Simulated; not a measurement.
# MgSe: infrared and Raman lines

MgSe in the hexagonal space group P6₃mc, with a = 4.175 Å and c = 6.716 Å. Zone-centre modes computed with LDA by linear response (a plane-wave cutoff of 1170 eV and 6 × 6 × 4 k-points), at the computed lattice constants. Each line is drawn with a width of 12 cm⁻¹, chosen for the plot; the lines are those of transverse modes, and the longitudinal ones of polar modes lie higher.

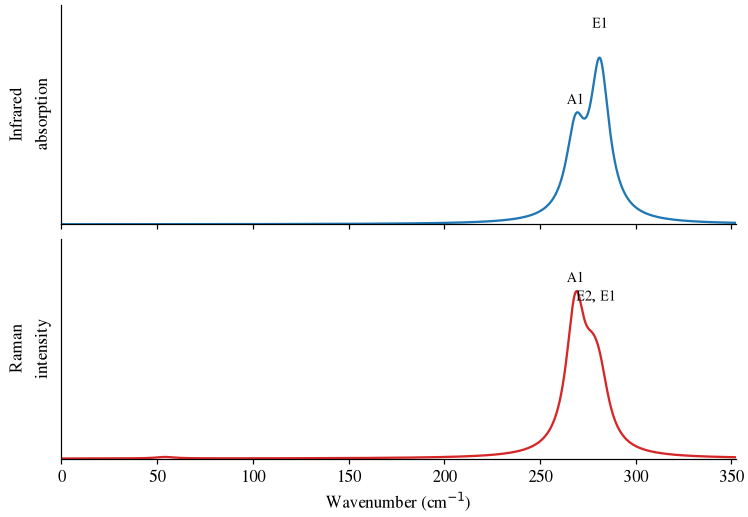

## Read from the plot

1. At which wavenumber is the strongest infrared line?
2. How many lines does the infrared spectrum show, counting those above 3 % of the strongest?
3. Is there a mode that shows in both spectra, and what does that say about the crystal?

## Answers

1. 281.3 cm⁻¹.
2. Two, although there are 9 optical modes at the zone centre.
3. Yes, at 269 and 281 cm⁻¹, so the crystal has no centre of inversion.

| frequency (cm⁻¹) | modes | infrared (strongest = 100) | Raman (strongest = 100) |
| --- | --- | --- | --- |
| 54.2 | 2 | 0 | 1.0 |
| 163.0 | 1 | 0 | 0 |
| 268.6 | 1 | 55 | 100 |
| 277.2 | 2 | 0 | 33 |
| 281.3 | 2 | 100 | 34 |
| 296.8 | 1 | 0 | 0 |

MgSe normally takes another structure (Fm3̄m).

Run time: 30 min on 4 threads of Arm Neoverse N1, shared host (DFPT phonons and Raman tensors, LDA, MgSe, 4 atoms, k-mesh 6×6×4, cutoff 1170.1 eV).
